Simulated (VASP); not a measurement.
# Neighbours in BN, shell by shell

Qingsongite (BN) (space group F4̄3m, No. 216); a = 3.644 Å. This is the relaxed structure, by RPBE in VASP.

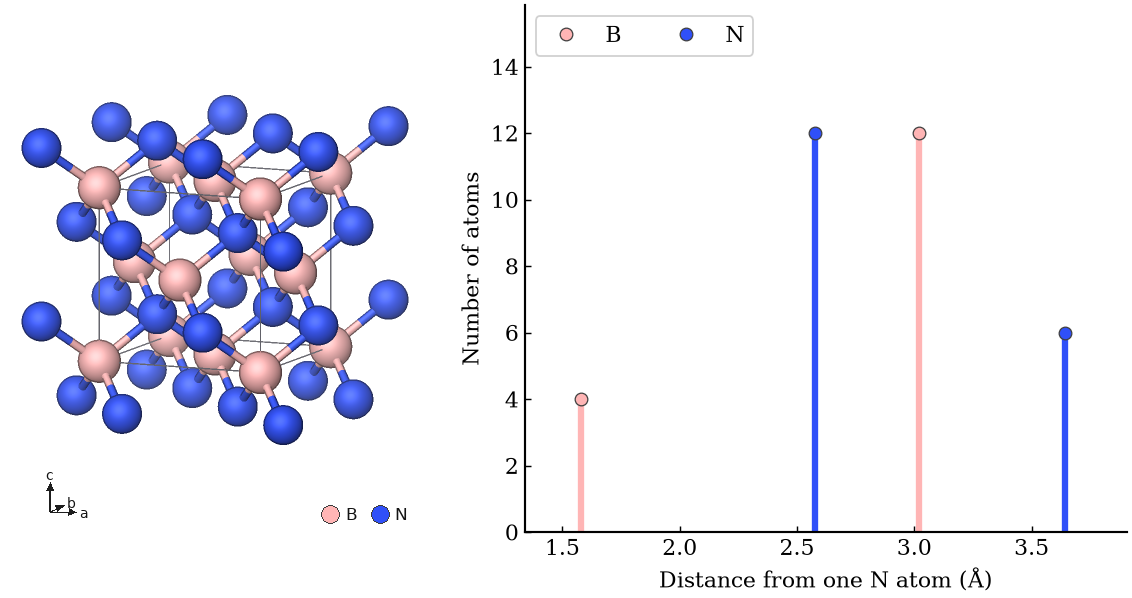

Counting outward from one N, the atoms come in shells: 4 B at 1.58 Å, 12 N at 2.58 Å, 12 B at 3.02 Å and 6 N at 3.64 Å. These are the distances at which a pair distribution function of the crystal peaks. The nearest other N atoms lie 2.58 Å away, 1.63 times as far as the first shell.

| distance (Å) | element | atoms |
| --- | --- | --- |
| 1.578 | B | 4 |
| 2.577 | N | 12 |
| 3.022 | B | 12 |
| 3.644 | N | 6 |

Run time: 2.2 s on 8 MPI ranks of Intel Xeon 6975P-C (Granite Rapids), shared host (VASP, cell relaxation, RPBE, BN, 2 atoms, k-mesh 10×10×10, cutoff 520 eV).
